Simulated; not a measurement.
## ZrAl$_{12}$Ga$_{11}$N$_{24}$ (charge +1): single-point calculation (part 1 of 2)

- system: ZrAl$_{12}$Ga$_{11}$N$_{24}$ (defect cell, 48 atoms in the cell, total charge +1)
- method: DFT PBE, scalar-relativistic, plane waves, PAW, spin-polarised

The structure derives from a Materials Project entry.

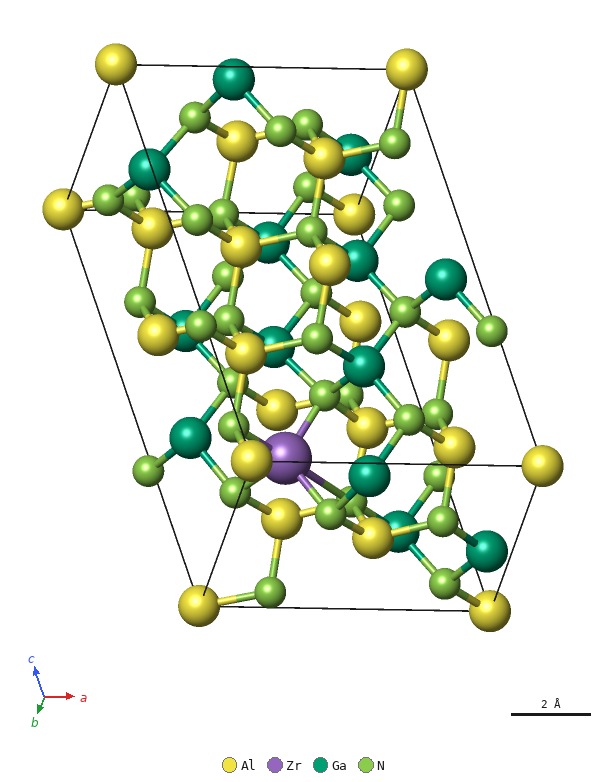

**Figure 1.** The input geometry (ball-and-stick view of the cell of the calculation, seen at an oblique angle). An atom can appear more than once, as a periodic image.

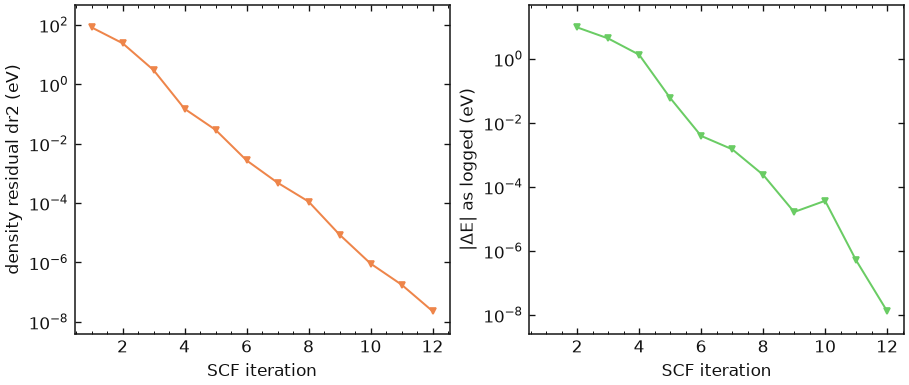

**Figure 2.** Convergence of the self-consistent field: density residual dr2 and size of the energy change against the SCF iteration. The residual falls at every step.

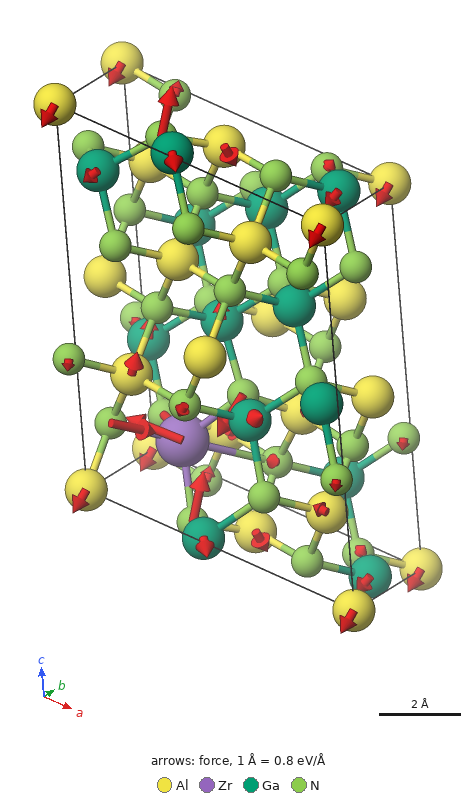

**Figure 3.** Forces on the atoms as red arrows (ball-and-stick view of the cell of the calculation, seen slightly off an axis); the smallest are left out. The largest act on Zr13 (1.26 eV/Å); N40 (1.24 eV/Å); N25 (1.18 eV/Å); N37 (1.07 eV/Å), among others. Atoms are counted from 1 in the order of the input and aren't labelled in the picture. The geometry is not a stationary point of this energy.

The input and output of the run follow.

**The input**
```yaml
crystal:
  lattice:
    - [-4.717924, 2.723895, 5.096894]
    - [4.717924, -2.723895, 5.096894]
    - [4.717924, 8.171684, -5.096893]
  atoms:
    - { symbol: Al, position: [0.5039518629, 0.4992684979, -0.004531986] }
    - { symbol: Al, position: [0.99788126, 0.9976448032, -0.000206836] }
    - { symbol: Al, position: [0.8331960454, 0.3321907125, 0.16683758] }
    - { symbol: Al, position: [0.3322009381, 0.8418172415, 0.1667526988] }
    - { symbol: Al, position: [0.1647083988, 0.1644572118, 0.3338812879] }
    - { symbol: Al, position: [0.6750741473, 0.670493324, 0.3379776158] }
    - { symbol: Al, position: [0.5005604311, 0.9996907565, 0.5010163895] }
    - { symbol: Al, position: [1.0010473986, 0.4997439448, 0.500564708] }
    - { symbol: Al, position: [0.8338967389, 0.8328095665, 0.6672654328] }
    - { symbol: Al, position: [0.3334000387, 0.3322347117, 0.6662589022] }
    - { symbol: Al, position: [0.1662432328, 0.6655364489, 0.8323716814] }
    - { symbol: Al, position: [0.6672151243, 0.165944697, 0.8329286043] }
    - { symbol: Zr, position: [0.2692400598, 0.4265491845, 0.1669954063], spin: 0.18 }
    - { symbol: Ga, position: [0.7462998904, 0.9147410072, 0.1666567691] }
    - { symbol: Ga, position: [0.5865989668, 0.2475299654, 0.3373945984] }
    - { symbol: Ga, position: [0.0801856559, 0.7524977496, 0.3350514097] }
    - { symbol: Ga, position: [0.9150293015, 0.083222875, 0.5007582893] }
    - { symbol: Ga, position: [0.4170886174, 0.5851358084, 0.5073804302] }
    - { symbol: Ga, position: [0.2481729627, 0.9154331958, 0.6662496207] }
    - { symbol: Ga, position: [0.7487015696, 0.4159026254, 0.6672294261] }
    - { symbol: Ga, position: [0.5809246298, 0.7493027256, 0.8326635968] }
    - { symbol: Ga, position: [0.0763922949, 0.2445413101, 0.8260809769] }
    - { symbol: Ga, position: [0.9114855682, 0.5840684459, -0.0019382019] }
    - { symbol: Ga, position: [0.4156972133, 0.0773440666, -0.0038829178] }
    - { symbol: "N", position: [0.0535864101, 0.2170260304, 0.1669103067], spin: 0.2 }
    - { symbol: "N", position: [0.5484172284, 0.7155560803, 0.1666759903] }
    - { symbol: "N", position: [0.3907657384, 0.0585643753, 0.3360212582] }
    - { symbol: "N", position: [0.892410402, 0.5554529452, 0.33358575] }
    - { symbol: "N", position: [0.7244943545, 0.8920733219, 0.5021395082] }
    - { symbol: "N", position: [0.2227396204, 0.3886815276, 0.5003081267] }
    - { symbol: "N", position: [0.0561117212, 0.7226109996, 0.6663356656] }
    - { symbol: "N", position: [0.5565228585, 0.2229062292, 0.667096206] }
    - { symbol: "N", position: [0.3890711122, 0.5567102345, 0.8313436582] }
    - { symbol: "N", position: [0.8892432734, 0.0552472389, 0.8332933402] }
    - { symbol: "N", position: [0.725638039, 0.3885230621, -5.36349e-05] }
    - { symbol: "N", position: [0.2216182882, 0.8893619453, -0.0024766371] }
    - { symbol: "N", position: [0.316856988, 0.3058716229, -0.017520423], spin: 0.2 }
    - { symbol: "N", position: [0.809235394, 0.8148117991, -0.0005549287] }
    - { symbol: "N", position: [0.6439040609, 0.1476638972, 0.1666890163] }
    - { symbol: "N", position: [0.1398247067, 0.6664524486, 0.1663511413], spin: 0.2 }
    - { symbol: "N", position: [0.9763675671, 0.9818468912, 0.3338987248] }
    - { symbol: "N", position: [0.5014605267, 0.4895613775, 0.3510327925], spin: 0.2 }
    - { symbol: "N", position: [0.314323163, 0.8141235725, 0.4998370833] }
    - { symbol: "N", position: [0.8174833781, 0.31529093, 0.5025044701] }
    - { symbol: "N", position: [0.6507284548, 0.6491164466, 0.6700262343] }
    - { symbol: "N", position: [0.1474327312, 0.1458058947, 0.6634275259] }
    - { symbol: "N", position: [0.9812189798, 0.4810617749, 0.8335367536] }
    - { symbol: "N", position: [0.4816146116, 0.9796863319, 0.8310268995] }
magnetization:
  spin_polarized: true
total_charge: 1
basis:
  ecutwfc: 420
  fft_grid_basis: typed
kpoints:
  mp_grid: { grid: [2, 2, 2] }
hamiltonian:
  xc: pbe
  pseudopotentials: { kind: paw }
scf:
  occupations: { method: gaussian, width: 0.05 }
output:
  forces: true
  stress: false
  eigenvalues: true
  bader: true
  write_density: true
  volumetric_format: npy
  populations: true
```

Launched with:
```bash
dft run input.yaml --threads 4 --pin off --max-ram 10240MiB --backend cpu --events-out ev --progress --plain --runs-dir out
```

**The program's output**
```
Engine: dft, aarch64-unknown-linux-gnu
Pseudopotentials: kind: paw
Pseudopotential: Al, paw, valence charge 3, recommended cutoff 420 eV (normal), Al.paw
Pseudopotential: Zr, paw, valence charge 12, recommended cutoff 420 eV (normal), Zr.paw
Pseudopotential: Ga, paw, valence charge 13, recommended cutoff 420 eV (normal), Ga.paw
Pseudopotential: N, paw, valence charge 5, recommended cutoff 420 eV (normal), N.paw
Functional definition: PBE
  parameter kappa = 0.804
  parameter beta = 0.06672455060314922
  exchange = pbe_x(kappa = kappa, mu = beta*pi^2/3)
  correlation = pbe_c(beta = beta)
Crystal: 48 atoms, lattice volume = 524.007 Å³
Basis set: ecut = 420 eV, 10241 PW (Γ), exchange–correlation on 100×100×144 points (8 copies of the dense FFT grid, shifted against one another)
Bands: 204, of which v1, the nominal top of the filled ones, is band 155 counted from 1 (154 counted from 0)
Symmetry: 1 space group operations
Space group: P1 (ITA 1), of the structure as read, at distance tolerance 8.1e-5 Å
Magnetic group: BNS 1.1 (UNI 1), of the structure as read, at distance tolerance 8.1e-5 Å
k-points: 8
Non-local potential: Al, projectors of the file, l = 0: 2, l = 1: 2, l = 2: 1
Non-local potential: Zr, projectors of the file, l = 0: 3, l = 1: 2, l = 2: 2, l = 3: 2
Non-local potential: Ga, projectors of the file, l = 0: 2, l = 1: 2, l = 2: 3, l = 3: 1
Non-local potential: N, projectors of the file, l = 0: 2, l = 1: 2, l = 2: 1
PAW form: soft (Blöchl's): semilocal exchange-correlation on the pseudo side does not see the compensation charge
PAW one-centre angular grid: Al, 110 points (default); XC on 64 Gauss nodes
PAW one-centre angular grid: Zr, 590 points (default); XC on 64 Gauss nodes
PAW one-centre angular grid: Ga, 590 points (default); XC on 64 Gauss nodes
PAW one-centre angular grid: N, 110 points (default); XC on 64 Gauss nodes
Initial density: superposition of atomic densities (chi_scale 0.1, normalization cell, long waves kept (reshape's long-wave potential 0.18 eV rms))
Starting moments: Σ|m| = 0.98 μB on 5 of 48 sites
Initial wavefunctions: pseudopotential atomic-orbital guess
Functional: x = pbe(κ = 0.804, μ = 0.2195149727645171), c = pbe(β = 0.06672455060314922)
SCF iter   1: F=—  HF=-61521.532097 eV  |F-HF|=—  |Δ(HF+E_count)|=         —  Δρ=6.17e-2 (↑6.08e-2 ↓6.17e-2)  dr2=8.23e1  dr2_m=8.77e-2  M=0.000 μB ∫|m|=0.075 μB  β_m=0.30  ethr=3.10e-3  ⟨swp⟩=6.0  Hψ=13576  notcnv=0  defer=183
Mixer restart at iter 1: flushing history
preconditioner: auto → Resta (q_TF=auto, 2.500 Å⁻¹)  ε∞=4.0  [insulator: Δε(μ)=2.776 eV  Ē_g=16.557 eV  σ=0.050 eV  W_gap=1.00  n_scr=134 (ndim 8)  ℏωp=28.5 eV  f_vac=0.000  D(μ)=0.00/eV (n_scr^D=0)  ε∞_Penn≈4.0]
spin=Collinear: Resta preconditioning applied to the charge; magnetization (m = ρ↑ − ρ↓) channel mixes plain (no charge-response kernel on spin).
SCF iter   2: F=—  HF=-61511.905902 eV  |F-HF|=—  |Δ(HF+E_count)|=    9.63e0  Δρ=3.44e-2 (↑3.30e-2 ↓3.44e-2)  dr2=2.41e1  dr2_m=4.36e-2  M=0.000 μB ∫|m|=0.061 μB  β_m=0.45  ethr=3.10e-3  ⟨swp⟩=2.0  Hψ=6199  notcnv=0  defer=682
SCF iter   3: F=—  HF=-61516.257896 eV  |F-HF|=—  |Δ(HF+E_count)|=    4.35e0  Δρ=1.35e-2 (↑1.29e-2 ↓1.35e-2)  dr2=3.00e0  dr2_m=5.74e-3  M=0.000 μB ∫|m|=0.029 μB  β_m=0.69  ethr=3.10e-3  ⟨swp⟩=2.4  Hψ=5785  notcnv=0  defer=682
SCF iter   4: F=—  HF=-61517.606574 eV  |F-HF|=—  |Δ(HF+E_count)|=    1.35e0  Δρ=2.85e-3 (↑2.85e-3 ↓2.81e-3)  dr2=1.49e-1  dr2_m=7.69e-6  M=0.000 μB ∫|m|=0.004 μB  β_m=0.84  ethr=9.68e-4  ⟨swp⟩=2.3  Hψ=6121  notcnv=0  defer=678
SCF iter   5: F=—  HF=-61517.666811 eV  |F-HF|=—  |Δ(HF+E_count)|=   6.02e-2  Δρ=1.29e-3 (↑1.29e-3 ↓1.29e-3)  dr2=2.91e-2  dr2_m=3.70e-7  M=0.000 μB ∫|m|=0.000 μB  β_m=0.75  ethr=4.80e-5  ⟨swp⟩=2.0  Hψ=5546  notcnv=0  defer=678
SCF iter   6: F=—  HF=-61517.662899 eV  |F-HF|=—  |Δ(HF+E_count)|=   3.91e-3  Δρ=3.68e-4 (↑3.68e-4 ↓3.68e-4)  dr2=2.73e-3  dr2_m=1.19e-7  M=0.000 μB ∫|m|=0.000 μB  β_m=0.75  ethr=9.37e-6  ⟨swp⟩=2.0  Hψ=5658  notcnv=0  defer=678
SCF iter   7: F=—  HF=-61517.664398 eV  |F-HF|=—  |Δ(HF+E_count)|=   1.50e-3  Δρ=1.52e-4 (↑1.52e-4 ↓1.52e-4)  dr2=4.83e-4  dr2_m=6.13e-9  M=0.000 μB ∫|m|=0.000 μB  β_m=0.78  ethr=8.79e-7  ⟨swp⟩=2.0  Hψ=5744  notcnv=0  defer=678
SCF iter   8: F=—  HF=-61517.664636 eV  |F-HF|=—  |Δ(HF+E_count)|=   2.38e-4  Δρ=7.33e-5 (↑7.33e-5 ↓7.32e-5)  dr2=1.12e-4  dr2_m=1.30e-9  M=0.000 μB ∫|m|=0.000 μB  β_m=0.73  ethr=1.56e-7  ⟨swp⟩=2.0  Hψ=5648  notcnv=0  defer=678
SCF iter   9: F=—  HF=-61517.664653 eV  |F-HF|=—  |Δ(HF+E_count)|=   1.64e-5  Δρ=1.92e-5 (↑1.92e-5 ↓1.91e-5)  dr2=8.61e-6  dr2_m=8.40e-10  M=0.000 μB ∫|m|=0.000 μB  β_m=0.81  ethr=3.60e-8  ⟨swp⟩=2.0  Hψ=5632  notcnv=0  defer=678
SCF iter  10: F=—  HF=-61517.664689 eV  |F-HF|=—  |Δ(HF+E_count)|=   3.67e-5  Δρ=6.91e-6 (↑6.91e-6 ↓6.85e-6)  dr2=9.14e-7  dr2_m=8.36e-11  M=0.000 μB ∫|m|=0.000 μB  β_m=0.82  ethr=2.78e-9  ⟨swp⟩=2.0  Hψ=5744  notcnv=0  defer=678
SCF iter  11: F=—  HF=-61517.664690 eV  |F-HF|=—  |Δ(HF+E_count)|=   5.07e-7  Δρ=3.03e-6 (↑3.02e-6 ↓3.03e-6)  dr2=1.78e-7  dr2_m=1.16e-11  M=0.000 μB ∫|m|=0.000 μB  β_m=0.78  ethr=2.95e-10  ⟨swp⟩=2.0  Hψ=5680  notcnv=0  defer=678
SCF iter  12: F=-61517.664690 eV  HF=-61517.664690 eV  |F-HF|=1.18e-8  |Δ(HF+E_count)|=   1.31e-8  Δρ=1.04e-6 (↑1.04e-6 ↓1.04e-6)  dr2=2.28e-8  dr2_m=1.28e-12  M=0.000 μB ∫|m|=0.000 μB  ethr=3.23e-11  ⟨swp⟩=11.9  Hψ=17292  notcnv=0
SCF 1 converged in 12 iterations: F = -61517.664690 eV  dr2 = 2.28e-8
  greatest PAW one-centre occupation: 0.996 electrons in one spin orbital (limit 2), on the Zr atom at site 12 (counted from 0), in its partial waves of l = 0
WARN: the starting moments were not kept: the SCF closed with an absolute magnetisation of 2.0e-6 μB, where they sum to 0.98 μB in size (5 sites). That is at most 0.1 of that sum. Measured as dr2_m measures the in/out step, that magnetisation stands 3.1e-13 eV from none, at or under the dr2_threshold of 1.0e-7 eV: it is no larger than a step whose dr2_m would equal this threshold. The system may hold no moment; this SCF shows only that its start led to no more than that. To try another start: raise the starting moments (crystal.atoms[].spin, magnetization.per_species, magnetization.initial_magnetization, or on a non-collinear deck that types none of these the spinor_matrix: blocks that start its atoms; where the total moment is fixed, keep their sum and leave initial_magnetization as it is; typed ones take the place of any that the run laid by itself, positive ones on a crystal's lanthanoids without a Hubbard term where scf.initial_density.shell_occupations: [] is typed) or, if the notice of its spin-set hold's release reads "site moments contracting" or "site moments show no strong build", lengthen the hold (scf.mixing.spin_hold: { on: { confirm: 4 } }). Each may lead to a state that holds a moment. A second SCF, from the converged charge density, with the starting moments and any scf.initial_density.shell_occupations laid on it anew, would have followed, and was not run: the deck does not ask for one (magnetization.retry_lost_moments is false, the default). To let it run, set magnetization.retry_lost_moments: true and run the deck again, where that key's refused combinations let it; where memory then withholds it, that run's warning says so.
SCF converged after 12 iterations
Magnetization: 0.0000 μB (155.0000 up, 155.0000 down)
Absolute magnetization: 0.0000 μB (∫|ρ↑−ρ↓|, with the PAW one-centre terms)
Spin contamination: 0.0000 ħ² per cell (⟨S²⟩ above its minimum at these occupations)
Per-site moments (μB) at R_I (Å): [(6.425048514126297e-9, 0.7744458516396912), (6.582099728751195e-9, 0.7804013802776782), (7.182414595023979e-9, 0.7850782568074598), (6.48735649009348e-9, 0.7732668737747775), (7.203914018698679e-9, 0.7800561820908896), (7.4411086976198376e-9, 0.7747123297742181), (-4.196984579260218e-10, 0.7792427715383156), (-8.63912767064527e-10, 0.7778618218008844), (-6.746598320858227e-10, 0.7771943313284246), (-6.95875332107419e-10, 0.7770771874058617), (-8.704900936357015e-10, 0.779323656303109), (-7.981971136411717e-10, 0.7778600287510647), (5.392361385067961e-8, 0.8440181288506065), (-7.927920395358848e-10, 0.7952837602242852), (2.7730965184073287e-9, 0.7913307740631857), (2.5860140843708164e-9, 0.7923666157193842), (-4.5838277092323676e-10, 0.7898815831601756), (2.178685652021031e-9, 0.7916191785869243), (-6.639074916098907e-10, 0.7945625794495796), (-5.601599016882855e-10, 0.7947091112488671), (-3.4698675761955204e-10, 0.7899202776037438), (2.162431288673046e-9, 0.7912463562645511), (2.9026805568634918e-9, 0.791404943704616), (2.5008625158564944e-9, 0.7916008803411105), (-2.1825075186697923e-7, 0.7807944280675669), (2.810153269625595e-8, 0.7925560973846685), (1.2840360098679193e-8, 0.781114016498532), (1.4544835047414682e-8, 0.7800623982408091), (5.723177662554327e-9, 0.780005495212314), (9.945849335817998e-9, 0.7832188692992497), (-7.901269386485776e-10, 0.783660201005639), (-4.4838889994915435e-10, 0.7836589863157728), (7.407239293497403e-9, 0.779974689670887), (9.655447810079773e-9, 0.7832594547819874), (1.2234591923144663e-8, 0.7800520624406243), (1.5493775705705497e-8, 0.7810179125109926), (-1.8959858590194935e-7, 0.7744458516396912), (1.6032312159237348e-8, 0.7804013802776782), (1.4774399196409979e-8, 0.7857031918788409), (-2.0415938310279704e-7, 0.7732668737747775), (1.5268072262421082e-8, 0.7800561820908896), (-1.9961761662584744e-7, 0.7747123297742181), (1.4017093103728193e-8, 0.7792427715383156), (8.325628836028168e-9, 0.7778618218008844), (9.319931302596889e-9, 0.7771943313284246), (1.098008326758116e-8, 0.7770771874058617), (1.4012067959002434e-8, 0.779323656303109), (8.764242687449713e-9, 0.7778600287510647)]
Free energy (F): -61517.664690 eV
Harris-Foulkes:  -61517.664690 eV  (|F-HF|=1.18e-8)
Internal energy: -61517.664690 eV  (E = F + TS)
E sigma→0 (E₀):  -61517.664690 eV
Fermi energy:    10.265491 eV
--- Per-component energies (eV) ---
  E_band       = -8.597498
  E_kinetic    = 5097.335236
  E_local      = -29362.829869  (includes V_loc(G=0)·N_el)
  E_nonlocal   = 6006.563532
  E_hartree    = 13236.357791
  E_xc         = -2857.109623
  E_vxc        = -3034.179097  (∫ρ·V_xc dr)
  E_paw        = -33546.070475  (= ΣΔE_a)
  E_vpaw       = -5188.206005  (= ΣTr[D̂ρ^β])
  E_aug_tail   = 0.001753  (compensation charges beyond the density's cutoff)
  E_ewald      = -20091.913035
  E_smearing   = -0.000000  (= −TS)
  E_closure    = -0.000000  (closes the sum)
  E_deformation_potential = 18.039047  (in the stress; not in F)
  Σ components = -61517.664690   (vs F -61517.664690, Δ=0.00e0)
```

Run time: the run behind this (48 atoms in its input) took 3.1 min of wall time on 4 threads of Arm Neoverse V2, with a peak memory of 3.1 GiB. The host was shared, so the time is rough. The program was a development build.
